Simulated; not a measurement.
# Geometry relaxation, with input and output: IrPd2 (part 1 of 2)

- system: IrPd2 (P-3m1, 3 atoms in the cell)
- method: DFT PBEsol, scalar-relativistic, plane waves, PAW, no spin polarisation

The structure derives from an entry of the Crystallography Open Database. It belongs to a series of runs on one base structure; here: superlattice of 1 and 2 planes along [1 1 1]. Figures and captions count atoms from 1; the log counts them from 0 in places.

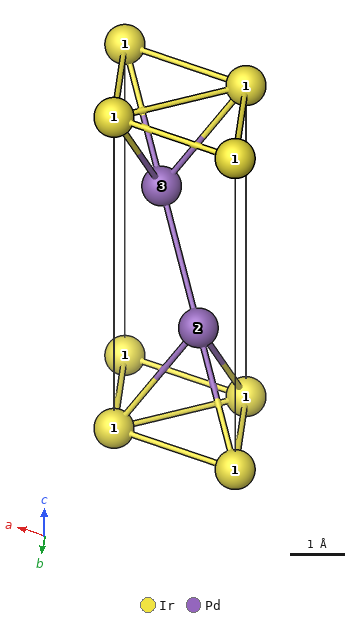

Fig. 1: The structure as given in the input (ball-and-stick view of the cell of the calculation, seen at an oblique angle; atoms are numbered from 1 in the order of the input). Near neighbours in the crystal (not all of them lie inside the picture): Ir has 6 Ir at 2.73 Å and 6 Pd at 2.73 Å; Pd has 3 Ir at 2.73 Å and 9 Pd at 2.73 Å.

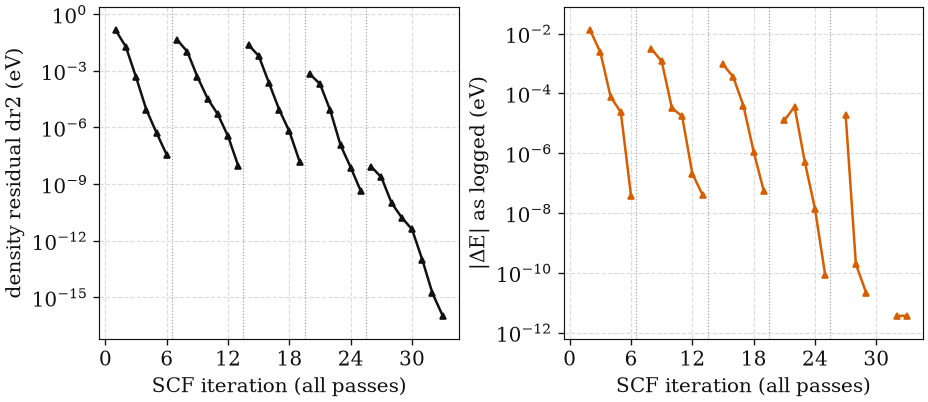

Fig. 2: Convergence of the self-consistent field: density residual dr2 and size of the energy change against the SCF iteration. The dotted lines part the SCF passes of the relaxation: geometry steps, rejected trials and re-solves on a re-selected basis. The 5 passes take 6 to 8 iterations each, 33 in all.

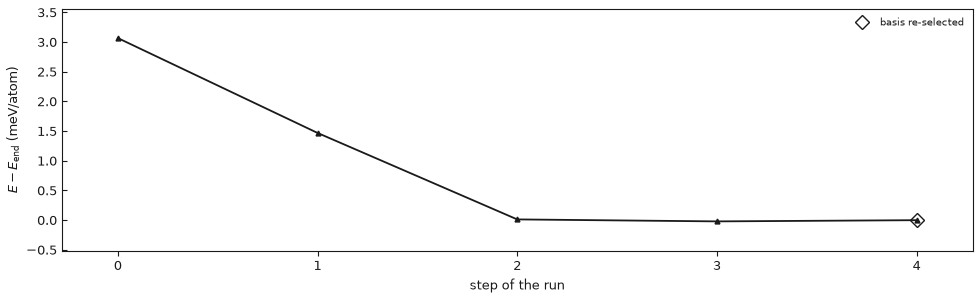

Fig. 3: Progress of the relaxation, step by step (the first geometry is step 0 here and step 1 in the log).

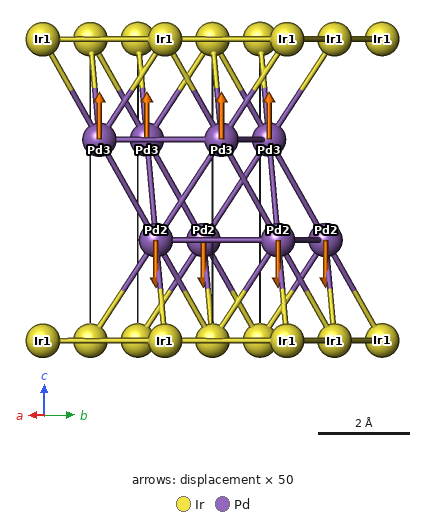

Fig. 4: The starting structure with the displacements (without the part carried along by the change of the cell) as orange arrows, magnified 50 times (ball-and-stick view of the cell of the calculation, repeated 2 × 2 × 1, seen at an oblique angle). The largest moves relative to the cell, 0.022 Å, are those of Pd2 and Pd3. Ir stays in place. Cell: a = b stay at 2.729 Å, c 6.686 → 6.664 Å (−0.3 %). Volume −0.4 %. Among the contacts that change: Pd2–Pd3 2.729 → 2.758 Å, Ir1–Pd2 2.729 → 2.706 Å. The space group stays P-3m1 (No. 164). Over 3 geometry steps the energy falls by 3.1 meV per atom. The largest force component goes from 0.38 to 0.0015 eV/Å. Pressure: −1.42 GPa at the start and 0.01 GPa at the end. A last SCF at the same geometry on a re-selected plane-wave basis shifts the energy by +0.0 meV per atom. (Atoms are counted from 1 in the order of the input.)

The input that produced these results follows, with the program's output.

## Input
```yaml
crystal:
  lattice:
    - [2.7294809627, 0.0, 0.0]
    - [-1.3647404813, 2.3637998528, 0.0]
    - [0.0, 0.0, 6.6858356212]
  atoms:
    - { symbol: Ir, position: [0.0, 0.0, 0.0] }
    - { symbol: Pd, position: [0.3333333333, 0.6666666667, 0.3333333333] }
    - { symbol: Pd, position: [0.6666666667, 0.3333333333, 0.6666666667] }
basis:
  ecutwfc: 420
kpoints:
  mp_grid: { grid: [12, 12, 6] }
hamiltonian:
  xc: pbesol
scf:
  occupations: { method: gaussian, width: 0.1 }
output:
  forces: true
  stress: true
  eigenvalues: true
  populations: true
relax:
  adjacent_minimum: "off"
  f_tol: 0.01
  max_steps: 45
  cell: { stress_tol: 0.05 }
```

Launch command:
```bash
dft run input.yaml --threads 2 --pin off --max-ram 5120MiB --backend cpu --events-out ev --progress --plain --runs-dir out
```

## What the program printed
```
Engine: dft, x86_64-unknown-linux-gnu
Pseudopotentials: kind: paw
Pseudopotential: Ir, paw, valence charge 17, recommended cutoff 420 eV (normal), Ir.paw
Pseudopotential: Pd, paw, valence charge 18, recommended cutoff 420 eV (normal), Pd.paw
Functional definition: PBEsol
  exchange = pbesol_x
  correlation = pbesol_c
Crystal: 3 atoms, lattice volume = 43.137 Å³
Basis set: ecut = 420 eV, 857 PW (Γ), exchange–correlation on 40×40×90 points (8 copies of the dense FFT grid, shifted against one another)
Bands: 32, of which v1, the nominal top of the filled ones, is band 27 counted from 1 (26 counted from 0)
Symmetry: 12 space group operations
Space group: P-3m1 (ITA 164), of the structure as read, at distance tolerance 3.5e-5 Å
k-points: 100 of 864
Non-local potential: Ir, projectors of the file, l = 0: 3, l = 1: 2, l = 2: 2, l = 3: 1
Non-local potential: Pd, projectors of the file, l = 0: 2, l = 1: 2, l = 2: 2, l = 3: 1
PAW form: soft (Blöchl's): semilocal exchange-correlation on the pseudo side does not see the compensation charge
PAW frozen core: Ir, regenerated for the run's functional, and the local potential with it (the file was generated under x = pbe(κ = 0.804, μ = 0.2195149727645171), c = pbe(β = 0.06672455060314922))
PAW frozen core: Pd, regenerated for the run's functional, and the local potential with it (the file was generated under x = pbe(κ = 0.804, μ = 0.2195149727645171), c = pbe(β = 0.06672455060314922))
PAW one-centre angular grid: Ir, 590 points (default); XC on 64 Gauss nodes
PAW one-centre angular grid: Pd, 590 points (default); XC on 64 Gauss nodes
Initial density: superposition of atomic densities (neutral atoms: chi_scale 0, normalization atom), corrected by the library's trained network
Initial wavefunctions: pseudopotential atomic-orbital guess
Functional: x = pbesol(κ = 0.804, μ = 0.12345679012345678), c = pbesol(β = 0.046)
SCF iter   1: F=—  HF=-25612.115873 eV  |F-HF|=—  |Δ(HF+E_count)|=         —  Δρ=1.59e-2  dr2=1.42e-1  ethr=1.77e-3  ⟨swp⟩=5.5  Hψ=12003  notcnv=0
preconditioner: auto → Kerker (q_TF=auto, 2.824 Å⁻¹)  [metal: Δε(μ)=0.007 eV  Ē_g=8.322 eV  σ=0.100 eV  W_gap=0.04  n_scr=24 (ndim 8)  ℏωp=30.4 eV  f_vac=0.000  D(μ)=6.23/eV (n_scr^D=94)]
SCF iter   2: F=—  HF=-25612.102771 eV  |F-HF|=—  |Δ(HF+E_count)|=   1.31e-2  Δρ=6.01e-3  dr2=1.85e-2  ethr=2.68e-4  ⟨swp⟩=1.0  Hψ=4003  notcnv=0
SCF iter   3: F=—  HF=-25612.100400 eV  |F-HF|=—  |Δ(HF+E_count)|=   2.37e-3  Δρ=1.13e-3  dr2=4.50e-4  ethr=3.50e-5  ⟨swp⟩=1.4  Hψ=3509  notcnv=0
SCF iter   4: F=—  HF=-25612.100322 eV  |F-HF|=—  |Δ(HF+E_count)|=   7.81e-5  Δρ=1.83e-4  dr2=8.77e-6  ethr=8.49e-7  ⟨swp⟩=1.6  Hψ=3668  notcnv=0
SCF iter   5: F=—  HF=-25612.100298 eV  |F-HF|=—  |Δ(HF+E_count)|=   2.35e-5  Δρ=3.94e-5  dr2=5.14e-7  ethr=1.65e-8  ⟨swp⟩=1.9  Hψ=3943  notcnv=0
SCF iter   6: F=-25612.100298 eV  HF=-25612.100298 eV  |F-HF|=1.13e-8  |Δ(HF+E_count)|=   3.77e-8  Δρ=1.04e-5  dr2=3.52e-8  ethr=1.89e-10  ⟨swp⟩=6.0  Hψ=11621  notcnv=0
SCF 1 converged in 6 iterations: F = -25612.100298 eV  dr2 = 3.52e-8
  greatest PAW one-centre occupation: 1.000 electrons in one spin orbital (limit 2), on the Ir atom at site 0 (counted from 0), in its partial waves of l = 0
relax step   1: F+E_penalty+E_count = -25612.10029833 eV  Δ(F+E_penalty+E_count) = +0.000e0 eV  max|allowed force component| = 3.766e-1 eV/Å  Δτ_max = 0.0000 Å  P = -1.421 GPa  Ω = 43.137 Å³  (6 SCF iters, dr2 threshold 1.00e-7 eV, accepted)
Crystal: 3 atoms, lattice volume = 42.622 Å³
Basis set: ecut = 420 eV, 845 PW (Γ), exchange–correlation on 40×40×90 points (8 copies of the dense FFT grid, shifted against one another)
Initial density: handed on by an earlier stage of this run
Initial wavefunctions: those handed on with the density
iter 1 solved again at ethr=8.65e-5 eV; its pass at ethr=3.10e-3 eV (dr2=4.59e-2 eV) is discarded
SCF iter   1: F=—  HF=-25612.109440 eV  |F-HF|=—  |Δ(HF+E_count)|=         —  Δρ=8.74e-3  dr2=4.46e-2  ethr=8.65e-5  ⟨swp⟩=1.0  Hψ=13636  notcnv=0
preconditioner: auto → Kerker (q_TF=auto, 2.829 Å⁻¹)  [metal: Δε(μ)=0.002 eV  Ē_g=8.470 eV  σ=0.100 eV  W_gap=0.01  n_scr=22 (ndim 8)  ℏωp=30.6 eV  f_vac=0.000  D(μ)=5.96/eV (n_scr^D=94)]
SCF iter   2: F=—  HF=-25612.106325 eV  |F-HF|=—  |Δ(HF+E_count)|=   3.12e-3  Δρ=4.26e-3  dr2=1.05e-2  ethr=8.42e-5  ⟨swp⟩=1.0  Hψ=3200  notcnv=0
SCF iter   3: F=—  HF=-25612.105142 eV  |F-HF|=—  |Δ(HF+E_count)|=   1.18e-3  Δρ=6.69e-4  dr2=4.79e-4  ethr=1.99e-5  ⟨swp⟩=1.0  Hψ=3200  notcnv=0
SCF iter   4: F=—  HF=-25612.105109 eV  |F-HF|=—  |Δ(HF+E_count)|=   3.26e-5  Δρ=1.60e-4  dr2=3.34e-5  ethr=9.04e-7  ⟨swp⟩=1.1  Hψ=3292  notcnv=0
SCF iter   5: F=—  HF=-25612.105092 eV  |F-HF|=—  |Δ(HF+E_count)|=   1.72e-5  Δρ=6.29e-5  dr2=4.89e-6  ethr=6.31e-8  ⟨swp⟩=1.1  Hψ=3285  notcnv=0
SCF iter   6: F=—  HF=-25612.105092 eV  |F-HF|=—  |Δ(HF+E_count)|=   2.08e-7  Δρ=1.54e-5  dr2=3.39e-7  ethr=9.22e-9  ⟨swp⟩=1.0  Hψ=3200  notcnv=0
SCF iter   7: F=-25612.105092 eV  HF=-25612.105092 eV  |F-HF|=5.72e-9  |Δ(HF+E_count)|=   4.06e-8  Δρ=4.85e-6  dr2=9.02e-9  ethr=5.66e-10  ⟨swp⟩=4.0  Hψ=9456  notcnv=0
SCF 2 converged in 7 iterations: F = -25612.105092 eV  dr2 = 9.02e-9
relax step   2: F+E_penalty+E_count = -25612.10509168 eV  Δ(F+E_penalty+E_count) = -4.793e-3 eV  max|allowed force component| = 1.989e-1 eV/Å  Δτ_max = 0.0317 Å  P = +2.437 GPa  Ω = 42.622 Å³  energy of the carried Pulay correction = +1.757e-4 eV  (7 SCF iters, dr2 threshold 3.00e-7 eV, accepted)
Crystal: 3 atoms, lattice volume = 43.028 Å³
iter 1 solved again at ethr=4.30e-5 eV; its pass at ethr=3.10e-3 eV (dr2=2.28e-2 eV) is discarded
SCF iter   1: F=—  HF=-25612.110801 eV  |F-HF|=—  |Δ(HF+E_count)|=         —  Δρ=4.48e-3  dr2=2.33e-2  ethr=4.30e-5  ⟨swp⟩=1.0  Hψ=11371  notcnv=0
preconditioner: auto → Kerker (q_TF=auto, 2.825 Å⁻¹)  [metal: Δε(μ)=0.007 eV  Ē_g=8.381 eV  σ=0.100 eV  W_gap=0.04  n_scr=22 (ndim 8)  ℏωp=30.5 eV  f_vac=0.000  D(μ)=5.58/eV (n_scr^D=82)]
SCF iter   2: F=—  HF=-25612.109857 eV  |F-HF|=—  |Δ(HF+E_count)|=   9.43e-4  Δρ=2.12e-3  dr2=6.16e-3  ethr=4.30e-5  ⟨swp⟩=1.0  Hψ=3200  notcnv=0
SCF iter   3: F=—  HF=-25612.109503 eV  |F-HF|=—  |Δ(HF+E_count)|=   3.55e-4  Δρ=3.58e-4  dr2=2.28e-4  ethr=1.16e-5  ⟨swp⟩=1.0  Hψ=3200  notcnv=0
SCF iter   4: F=—  HF=-25612.109464 eV  |F-HF|=—  |Δ(HF+E_count)|=   3.87e-5  Δρ=7.38e-5  dr2=8.80e-6  ethr=4.29e-7  ⟨swp⟩=1.0  Hψ=3200  notcnv=0
SCF iter   5: F=—  HF=-25612.109463 eV  |F-HF|=—  |Δ(HF+E_count)|=   1.12e-6  Δρ=2.29e-5  dr2=6.13e-7  ethr=1.66e-8  ⟨swp⟩=2.2  Hψ=4615  notcnv=0
SCF iter   6: F=-25612.109463 eV  HF=-25612.109463 eV  |F-HF|=9.80e-9  |Δ(HF+E_count)|=   5.27e-8  Δρ=6.30e-6  dr2=1.56e-8  ethr=5.66e-10  ⟨swp⟩=4.7  Hψ=10582  notcnv=0
SCF 3 converged in 6 iterations: F = -25612.109463 eV  dr2 = 1.56e-8
relax step   3: F+E_penalty+E_count = -25612.10946277 eV  Δ(F+E_penalty+E_count) = -4.371e-3 eV  max|allowed force component| = 8.052e-3 eV/Å  Δτ_max = 0.0092 Å  P = -0.365 GPa  Ω = 43.028 Å³  energy of the carried Pulay correction = +3.699e-5 eV  (6 SCF iters, dr2 threshold 3.00e-7 eV, accepted)
Crystal: 3 atoms, lattice volume = 42.964 Å³
iter 1 solved again at ethr=1.24e-6 eV; its pass at ethr=3.10e-3 eV (dr2=6.60e-4 eV) is discarded
```

The PBEsol cell relaxation behind this (3 atoms in its input) took 7.9 s of wall time on 2 threads of Intel Xeon 6975P-C (Granite Rapids), with a peak memory of 0.45 GiB. The host was shared, so the time is rough. The program was a development build.
